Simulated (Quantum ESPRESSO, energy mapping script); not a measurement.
# Spin model of NaNiO2 from collinear orders (strain in the xy plane -2 %)

How strongly do the moments of NaNiO2 couple under PBE+U (6 eV), QE, GBRV? The plan is to run several orders and fit a Heisenberg model.

Main program and level: Quantum ESPRESSO 7.5; PBE with U = 6 eV on Ni d, ortho-atomic projectors; plane waves, U on orthogonalised atomic orbitals unless named otherwise, collinear spin, no spin–orbit coupling.

**1. The structure**

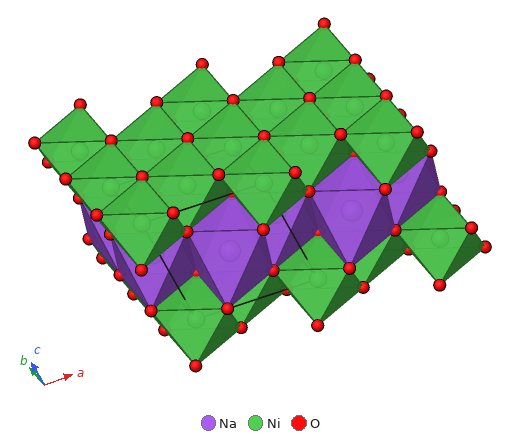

Start, viewed from a free direction; sodium purple, nickel green, oxygen red. 2×2×1 cells are drawn. This picture shows the conventional cell, with its axes. Some periodic images of atoms are drawn too.

This cell differs from the given one by: strain in the xy plane -2 %. Atoms follow the cell and are not relaxed.

The U corrects the self-interaction that lets semilocal functionals spread d and f electrons too far. Its value here is typed, not computed. These runs use Quantum ESPRESSO.

**2. Parallel start in cell A (8 atoms)**

Each cell gets its own parallel run on the same mesh, so that most of the mesh error cancels in the differences.

The potential files are GBRV's for PBE; pw.x takes the functional from them. The tables below number the atoms in the order of the source structure, while pw.in lists the atoms with a U first.

Input file pw.in:

```
&control
  calculation = 'scf'
  prefix = 'pw'
  outdir = './tmp/'
  pseudo_dir = './pseudo/'
  verbosity = 'low'
/
&system
  ibrav = 0
  nat = 8
  ntyp = 3
  ecutwfc = 45
  ecutrho = 360
  nbnd = 55
  occupations = 'smearing'
  smearing = 'fd'
  degauss = 0.00367493
  nspin = 2
  starting_magnetization(1) = 0.1111
/
&electrons
  conv_thr = 2.0e-08
  electron_maxstep = 120
  mixing_beta = 0.3
  mixing_mode = 'plain'
/
ATOMIC_SPECIES
  Ni 58.6934 Ni.upf
  Na 22.9898 Na.upf
  O 15.9990 O.upf
CELL_PARAMETERS angstrom
  2.61170000 -1.40140000 0.00000000
  -2.61170000 -4.20420000 0.00000000
  -0.69319392 1.40140000 -5.23599754
ATOMIC_POSITIONS crystal
  Ni 0.00000000 0.00000000 0.00000000
  Ni 0.50000000 0.50000000 0.00000000
  Na 0.25000000 0.75000000 0.50000000
  Na 0.75000000 0.25000000 0.50000000
  O 0.62200000 0.86100000 0.20500000
  O 0.12200000 0.36100000 0.20500000
  O 0.87800000 0.63900000 0.79500000
  O 0.37800000 0.13900000 0.79500000
K_POINTS automatic
  7 4 4 0 0 0
HUBBARD {ortho-atomic}
U Ni-3d 6
```

Launch:

```bash
$ OMP_NUM_THREADS=1 mpirun -n 8 pw.x -nk 8 -in pw.in > pw.out
```

The log of the run:

```text
Program PWSCF v.7.5 starts
[...]
unit-cell volume          =     517.2987 (a.u.)^3
     number of atoms/cell      =            8
[...]
number of electrons       =        78.00
     number of Kohn-Sham states=           55
     kinetic-energy cutoff     =      45.0000  Ry
     charge density cutoff     =     360.0000  Ry
     scf convergence threshold =      2.0E-08
[...]
Exchange-correlation= SLA  PW   PBE  PBE
[...]
Hubbard projectors: ortho-atomic
     Hubbard parameters of DFT+U (Dudarev formulation) in eV:
[...]
atomic species   magnetization
[...]
2 Sym. Ops., with inversion, found
[...]
number of k points=    58  Fermi-Dirac smearing, width (Ry)=  0.0037
[...]
Number of occupied Hubbard levels =   16.0000
     Atomic wfc used for Hubbard projectors are orthogonalized
[...]
iteration #  1     ecut=    45.00 Ry     beta= 0.30
[...]
Number of occupied Hubbard levels =   12.3544
     total energy              =   -1000.96605526 Ry
     estimated scf accuracy    <      20.46224038 Ry
     total magnetization       =     6.42 Bohr mag/cell
     absolute magnetization    =     6.58 Bohr mag/cell
     iteration #  2     ecut=    45.00 Ry     beta= 0.30
[...]
total energy              =   -1004.44840051 Ry
     estimated scf accuracy    <      12.03873759 Ry
     total magnetization       =     1.91 Bohr mag/cell
     absolute magnetization    =     1.93 Bohr mag/cell
     iteration #  3     ecut=    45.00 Ry     beta= 0.30
[...]
total energy              =   -1005.76231289 Ry
     estimated scf accuracy    <       1.32501965 Ry
     total magnetization       =     5.77 Bohr mag/cell
     absolute magnetization    =     5.79 Bohr mag/cell
     iteration #  4     ecut=    45.00 Ry     beta= 0.30
[...]
total energy              =   -1005.99402308 Ry
     estimated scf accuracy    <       0.69527380 Ry
     total magnetization       =     2.62 Bohr mag/cell
     absolute magnetization    =     3.16 Bohr mag/cell
     iteration #  5     ecut=    45.00 Ry     beta= 0.30
[...]
total energy              =   -1006.10289889 Ry
     estimated scf accuracy    <       0.22753857 Ry
     total magnetization       =     2.53 Bohr mag/cell
     absolute magnetization    =     3.32 Bohr mag/cell
     iteration #  6     ecut=    45.00 Ry     beta= 0.30
[...]
total energy              =   -1006.15822167 Ry
     estimated scf accuracy    <       0.05609241 Ry
     total magnetization       =     2.00 Bohr mag/cell
     absolute magnetization    =     3.29 Bohr mag/cell
     iteration #  7     ecut=    45.00 Ry     beta= 0.30
[...]
total energy              =   -1006.16112930 Ry
     estimated scf accuracy    <       0.01387132 Ry
     total magnetization       =     2.00 Bohr mag/cell
     absolute magnetization    =     3.24 Bohr mag/cell
     iteration #  8     ecut=    45.00 Ry     beta= 0.30
[...]
total energy              =   -1006.16254705 Ry
     estimated scf accuracy    <       0.00654884 Ry
     total magnetization       =     2.00 Bohr mag/cell
     absolute magnetization    =     3.22 Bohr mag/cell
     iteration #  9     ecut=    45.00 Ry     beta= 0.30
[...]
total energy              =   -1006.16419362 Ry
     estimated scf accuracy    <       0.00209375 Ry
     total magnetization       =     2.00 Bohr mag/cell
     absolute magnetization    =     3.17 Bohr mag/cell
     iteration # 10     ecut=    45.00 Ry     beta= 0.30
[...]
total energy              =   -1006.16502207 Ry
     estimated scf accuracy    <       0.00070008 Ry
     total magnetization       =     2.00 Bohr mag/cell
     absolute magnetization    =     3.11 Bohr mag/cell
[...]
total energy              =   -1006.16634626 Ry
[...]
iteration # 17     ecut=    45.00 Ry     beta= 0.30
[...]
total energy              =   -1006.16635050 Ry
     estimated scf accuracy    <       0.00000082 Ry
     total magnetization       =     2.00 Bohr mag/cell
     absolute magnetization    =     2.76 Bohr mag/cell
     iteration # 18     ecut=    45.00 Ry     beta= 0.30
[...]
total energy              =   -1006.16635129 Ry
     estimated scf accuracy    <       0.00000040 Ry
     total magnetization       =     2.00 Bohr mag/cell
     absolute magnetization    =     2.76 Bohr mag/cell
     iteration # 19     ecut=    45.00 Ry     beta= 0.30
[...]
total energy              =   -1006.16635136 Ry
     estimated scf accuracy    <       0.00000023 Ry
     total magnetization       =     2.00 Bohr mag/cell
     absolute magnetization    =     2.76 Bohr mag/cell
     iteration # 20     ecut=    45.00 Ry     beta= 0.30
[...]
total energy              =   -1006.16635167 Ry
     estimated scf accuracy    <       0.00000008 Ry
     total magnetization       =     2.00 Bohr mag/cell
     absolute magnetization    =     2.75 Bohr mag/cell
     iteration # 21     ecut=    45.00 Ry     beta= 0.30
[...]
Magnetic moment per site  (integrated on atomic sphere of radius R)
     atom   1 (R=0.268)  charge= 15.2123  magn=  1.0732
     atom   2 (R=0.268)  charge= 15.2124  magn=  1.0732
     atom   3 (R=0.315)  charge=  7.9685  magn=  0.0011
     atom   4 (R=0.315)  charge=  7.9685  magn=  0.0011
     atom   5 (R=0.268)  charge=  5.2915  magn= -0.0513
     atom   6 (R=0.268)  charge=  5.2914  magn= -0.0513
     atom   7 (R=0.268)  charge=  5.2914  magn= -0.0513
     atom   8 (R=0.268)  charge=  5.2915  magn= -0.0513
     End of self-consistent calculation
     =================== HUBBARD OCCUPATIONS ===================
     ------------------------ ATOM    1 ------------------------
     Tr[ns(  1)] (up, down, total) =   4.63379  3.53081  8.16461
     Atomic magnetic moment for atom   1 =   1.10298
     SPIN  1
     eigenvalues:
       0.656  0.991  0.995  0.995  0.997
     eigenvectors (columns):
      -0.000  0.278  0.240 -0.486 -0.793
       0.001  0.816  0.132 -0.273  0.493
       0.837 -0.004  0.493  0.236  0.003
       0.001  0.507 -0.335  0.708 -0.358
      -0.547 -0.003  0.754  0.363  0.005
     occupation matrix ns (before diag.):
       0.996 -0.001  0.000 -0.000 -0.000
      -0.001  0.993 -0.000 -0.002  0.000
       0.000 -0.000  0.757 -0.000  0.156
      -0.000 -0.002 -0.000  0.994  0.000
[...]
SPIN  2
     eigenvalues:
[...]
eigenvectors (columns):
[...]
occupation matrix ns (before diag.):
[...]
------------------------ ATOM    2 ------------------------
     Tr[ns(  2)] (up, down, total) =   4.63379  3.53083  8.16462
     Atomic magnetic moment for atom   2 =   1.10296
     SPIN  1
     eigenvalues:
[...]
eigenvectors (columns):
[...]
occupation matrix ns (before diag.):
[...]
SPIN  2
     eigenvalues:
[...]
eigenvectors (columns):
[...]
occupation matrix ns (before diag.):
       0.992  0.032 -0.000  0.026  0.000
       0.032  0.514  0.000 -0.381 -0.000
      -0.000  0.000  0.558  0.000  0.308
       0.026 -0.381  0.000  0.692 -0.000
       0.000 -0.000  0.308 -0.000  0.776
     Number of occupied Hubbard levels =   16.3292
     Number of k-points >= 100: set verbosity='high' to print the bands.
     the Fermi energy is     9.5264 ev
!    total energy              =   -1006.16635179 Ry
     estimated scf accuracy    <       0.00000001 Ry
     smearing contrib. (-TS)   =      -0.00014659 Ry
     internal energy E=F+TS    =   -1006.16620520 Ry
     The total energy is F=E-TS. E is the sum of the following terms:
     one-electron contribution =    -681.74183368 Ry
     hartree contribution      =     380.20903308 Ry
     xc contribution           =    -129.26278362 Ry
     ewald contribution        =    -575.66003159 Ry
     Hubbard energy            =       0.28941061 Ry
     total magnetization       =     2.00 Bohr mag/cell
     absolute magnetization    =     2.75 Bohr mag/cell
     convergence has been achieved in  21 iterations
=------------------------------------------------------------------------------=
   JOB DONE.
=------------------------------------------------------------------------------=
```

The job ended after 4.3 min (8 MPI ranks of Arm Neoverse N1, shared host; peak memory 1.2 GiB).

Spin moment in the sphere by atom:

```csv
atom,spin moment in the sphere (μB)
Na1,0.00
Na2,0.00
Ni3,1.07
Ni4,1.07
O5,-0.05
O6,-0.05
O7,-0.05
O8,-0.05
```

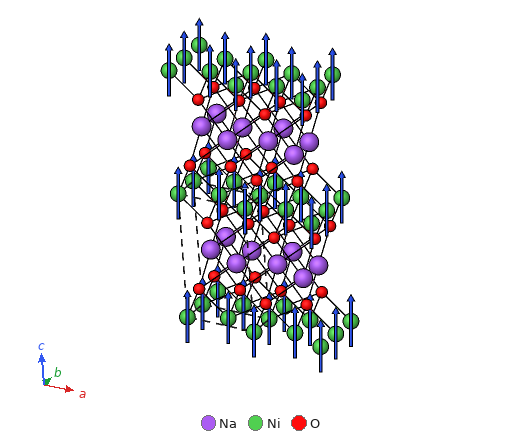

Spin moment in the sphere as arrows, the longest 1.07 μB. Up and down stand for the sign. Arrows give size and sign along the axis of quantisation, drawn up and down the page. Bonds to atoms that aren't drawn are left out. 2×2×2 cells are drawn. Some periodic images of atoms are drawn too.

The run ends ferromagnetic.

**3. Run 2 (compensated +−; cell A, 8 atoms)**

This order reverses 2 of the 2 neighbours at 2.80 Å, 2 of the 4 neighbours at 2.96 Å and 2 of the 4 neighbours at 5.46 Å, counted for an average magnetic atom.

Edit pw.in of step 2 so:

```diff
@@ -10,6 +10,6 @@
   nat = 8
-  ntyp = 3
+  ntyp = 4
   ecutwfc = 45
   ecutrho = 360
-  nbnd = 55
+  nbnd = 52
   occupations = 'smearing'
@@ -19,2 +19,3 @@
   starting_magnetization(1) = 0.1111
+  starting_magnetization(2) = -0.1111
 /
@@ -27,3 +28,4 @@
 ATOMIC_SPECIES
-  Ni 58.6934 Ni.upf
+  Ni1 58.6934 Ni.upf
+  Ni2 58.6934 Ni.upf
   Na 22.9898 Na.upf
@@ -35,4 +37,4 @@
 ATOMIC_POSITIONS crystal
-  Ni 0.00000000 0.00000000 0.00000000
-  Ni 0.50000000 0.50000000 0.00000000
+  Ni1 0.00000000 0.00000000 0.00000000
+  Ni2 0.50000000 0.50000000 0.00000000
   Na 0.25000000 0.75000000 0.50000000
@@ -46,2 +48,3 @@
 HUBBARD {ortho-atomic}
-U Ni-3d 6
+U Ni1-3d 6
+U Ni2-3d 6
```

The log of the run:

```text
[banner, memory and clock lines left out]
Program PWSCF v.7.5 starts
[...]
unit-cell volume          =     517.2987 (a.u.)^3
     number of atoms/cell      =            8
[...]
number of electrons       =        78.00
     number of Kohn-Sham states=           52
     kinetic-energy cutoff     =      45.0000  Ry
     charge density cutoff     =     360.0000  Ry
     scf convergence threshold =      2.0E-08
[...]
Exchange-correlation= SLA  PW   PBE  PBE
[...]
Hubbard projectors: ortho-atomic
     Hubbard parameters of DFT+U (Dudarev formulation) in eV:
[...]
atomic species   magnetization
[...]
2 Sym. Ops., with inversion, found
[...]
number of k points=    58  Fermi-Dirac smearing, width (Ry)=  0.0037
[...]
Number of occupied Hubbard levels =   16.0000
     Atomic wfc used for Hubbard projectors are orthogonalized
[...]
iteration #  1     ecut=    45.00 Ry     beta= 0.30
[...]
Number of occupied Hubbard levels =   12.4083
     total energy              =   -1001.11313809 Ry
     estimated scf accuracy    <      20.06162159 Ry
     total magnetization       =    -0.00 Bohr mag/cell
     absolute magnetization    =     6.24 Bohr mag/cell
     iteration #  2     ecut=    45.00 Ry     beta= 0.30
[...]
total energy              =   -1004.50372250 Ry
     estimated scf accuracy    <      11.42922385 Ry
     total magnetization       =    -0.00 Bohr mag/cell
     absolute magnetization    =     1.56 Bohr mag/cell
     iteration #  3     ecut=    45.00 Ry     beta= 0.30
[...]
total energy              =   -1005.82408746 Ry
     estimated scf accuracy    <       1.43806435 Ry
     total magnetization       =    -0.00 Bohr mag/cell
     absolute magnetization    =     5.36 Bohr mag/cell
[...]
total energy              =   -1006.16569637 Ry
[...]
iteration # 24     ecut=    45.00 Ry     beta= 0.30
[...]
total energy              =   -1006.16569647 Ry
     estimated scf accuracy    <       0.00000003 Ry
     total magnetization       =     0.00 Bohr mag/cell
     absolute magnetization    =     2.71 Bohr mag/cell
     iteration # 25     ecut=    45.00 Ry     beta= 0.30
[...]
Magnetic moment per site  (integrated on atomic sphere of radius R)
     atom   1 (R=0.268)  charge= 15.2118  magn=  1.0482
     atom   2 (R=0.268)  charge= 15.2118  magn= -1.0481
     atom   3 (R=0.315)  charge=  7.9684  magn= -0.0000
[...]
atom   7 (R=0.268)  charge=  5.2918  magn= -0.0685
     atom   8 (R=0.268)  charge=  5.2918  magn=  0.0685
     End of self-consistent calculation
     =================== HUBBARD OCCUPATIONS ===================
     ------------------------ ATOM    1 ------------------------
     Tr[ns(  1)] (up, down, total) =   4.62117  3.54381  8.16498
     Atomic magnetic moment for atom   1 =   1.07736
     SPIN  1
     eigenvalues:
       0.641  0.993  0.995  0.996  0.996
     eigenvectors (columns):
      -0.010 -0.348  0.039  0.434  0.830
      -0.010 -0.778 -0.000  0.359 -0.515
[...]
occupation matrix ns (before diag.):
[...]
SPIN  2
     eigenvalues:
[...]
eigenvectors (columns):
[...]
occupation matrix ns (before diag.):
[...]
------------------------ ATOM    2 ------------------------
     Tr[ns(  2)] (up, down, total) =   3.54385  4.62111  8.16496
     Atomic magnetic moment for atom   2 =  -1.07726
     SPIN  1
     eigenvalues:
[...]
eigenvectors (columns):
[...]
occupation matrix ns (before diag.):
[...]
SPIN  2
     eigenvalues:
[...]
eigenvectors (columns):
[...]
occupation matrix ns (before diag.):
[...]
-0.000 -0.001  0.000  0.995 -0.000
       0.002  0.002  0.164 -0.000  0.885
     Number of occupied Hubbard levels =   16.3299
     Number of k-points >= 100: set verbosity='high' to print the bands.
     the Fermi energy is     9.5104 ev
!    total energy              =   -1006.16569654 Ry
     estimated scf accuracy    <       0.00000001 Ry
     smearing contrib. (-TS)   =      -0.00005445 Ry
     internal energy E=F+TS    =   -1006.16564209 Ry
     The total energy is F=E-TS. E is the sum of the following terms:
     one-electron contribution =    -681.73010012 Ry
     hartree contribution      =     380.18999773 Ry
     xc contribution           =    -129.25836682 Ry
     ewald contribution        =    -575.66003159 Ry
     Hubbard energy            =       0.29285871 Ry
     total magnetization       =     0.00 Bohr mag/cell
     absolute magnetization    =     2.71 Bohr mag/cell
     convergence has been achieved in  25 iterations
```

The job ended after 5.4 min (8 MPI ranks; peak memory 1.2 GiB; 27 min of CPU time).

Spin moment in the sphere by atom:

```
atom  spin moment in the sphere (μB)
 Na1                            0.00
 Na2                            0.00
 Ni3                            1.05
 Ni4                           -1.05
  O5                            0.07
  O6                           -0.07
  O7                           -0.07
  O8                            0.07
```

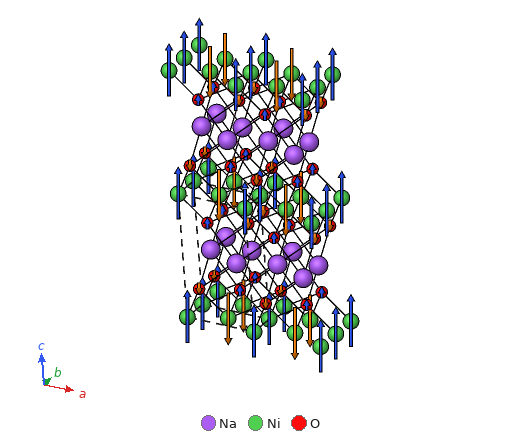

Spin moment in the sphere as arrows, the longest 1.05 μB. Up and down stand for the sign. Arrows give size and sign along the axis of quantisation, drawn up and down the page. Each arrow also spans its atom, so small moments look longer than they are. The two directions have two colours. Bonds to atoms that aren't drawn are left out. 2×2×2 cells are drawn. Some periodic images of atoms are drawn too.

The run ends antiferromagnetic, 4.14 meV a magnetic atom above the parallel order of its cell, a difference that unlike orbital or electronic states can set, not exchange alone.

**4. Order 3: parallel, cell B of 8 atoms**

The parallel order again, as the reference for this cell.

This run holds the same structure in another cell (a 2.964 → 2.803 Å, b 4.949 → 5.223 Å, c 5.464 → 5.576 Å, α 98.7 → 110.1°, β 103.5 → 90.0°, γ 93.6 → 90.0°).

Input file pw.in:

```
&control
  calculation = 'scf'
  prefix = 'pw'
  outdir = './tmp/'
  pseudo_dir = './pseudo/'
  verbosity = 'low'
/
&system
  ibrav = 0
  nat = 8
  ntyp = 3
  ecutwfc = 45
  ecutrho = 360
  nbnd = 55
  occupations = 'smearing'
  smearing = 'fd'
  degauss = 0.00367493
  nspin = 2
  starting_magnetization(1) = 0.1111
/
&electrons
  conv_thr = 2.0e-08
  electron_maxstep = 120
  mixing_beta = 0.3
  mixing_mode = 'plain'
/
ATOMIC_SPECIES
  Ni 58.6934 Ni.upf
  Na 22.9898 Na.upf
  O 15.9990 O.upf
CELL_PARAMETERS angstrom
  0.00000000 -2.80280000 0.00000000
  5.22340000 0.00000000 0.00000000
  -1.91850608 0.00000000 5.23599754
ATOMIC_POSITIONS crystal
  Ni 0.00000000 0.00000000 0.00000000
  Ni 0.50000000 0.50000000 0.00000000
  Na 0.00000000 0.50000000 0.50000000
  Na 0.50000000 0.00000000 0.50000000
  O 0.00000000 0.27800000 0.79500000
  O 0.50000000 0.77800000 0.79500000
  O 0.00000000 0.72200000 0.20500000
  O 0.50000000 0.22200000 0.20500000
K_POINTS automatic
  7 4 4 0 0 0
HUBBARD {ortho-atomic}
U Ni-3d 6
```

The log of the run:

```text
[banner, memory and clock lines left out]
Program PWSCF v.7.5 starts
[...]
unit-cell volume          =     517.2987 (a.u.)^3
     number of atoms/cell      =            8
[...]
number of electrons       =        78.00
     number of Kohn-Sham states=           55
     kinetic-energy cutoff     =      45.0000  Ry
     charge density cutoff     =     360.0000  Ry
[...]
The total energy is F=E-TS. E is the sum of the following terms:
     one-electron contribution =    -681.74284926 Ry
     hartree contribution      =     380.21038882 Ry
     xc contribution           =    -129.26298505 Ry
     ewald contribution        =    -575.66003159 Ry
     Hubbard energy            =       0.28934424 Ry
     total magnetization       =     2.00 Bohr mag/cell
     absolute magnetization    =     2.76 Bohr mag/cell
     convergence has been achieved in  21 iterations
[key lines of the parts left out:]
!    total energy              =   -1006.16632972 Ry
the Fermi energy is     9.5047 ev
```

It took 2.9 min on 8 MPI ranks; peak memory 1.1 GiB; 20 min of CPU time.

The run ends ferromagnetic. For each magnetic atom its energy differs from the parallel run of the first cell by 0.32 meV, an error that one common reference would have brought in.

(Part 1 of 2 ends here.)

[Logs and program files are shortened in this print: banners, set-up blocks, solver, clock and traceback lines can be left out without a mark of their own.]

[Logs are printed without paths, hosts, clocks, repeated set-up lines and the standing remarks that a program may print on its own settings, such as how far it seeks lower states.]

[Hosts, paths, dates, database ids (printed as entryN), source tags and the programs' standing remarks are cut or masked in the printed files.]

[Where a cell is said to come from a database of computed structures, the database is the Materials Project.]
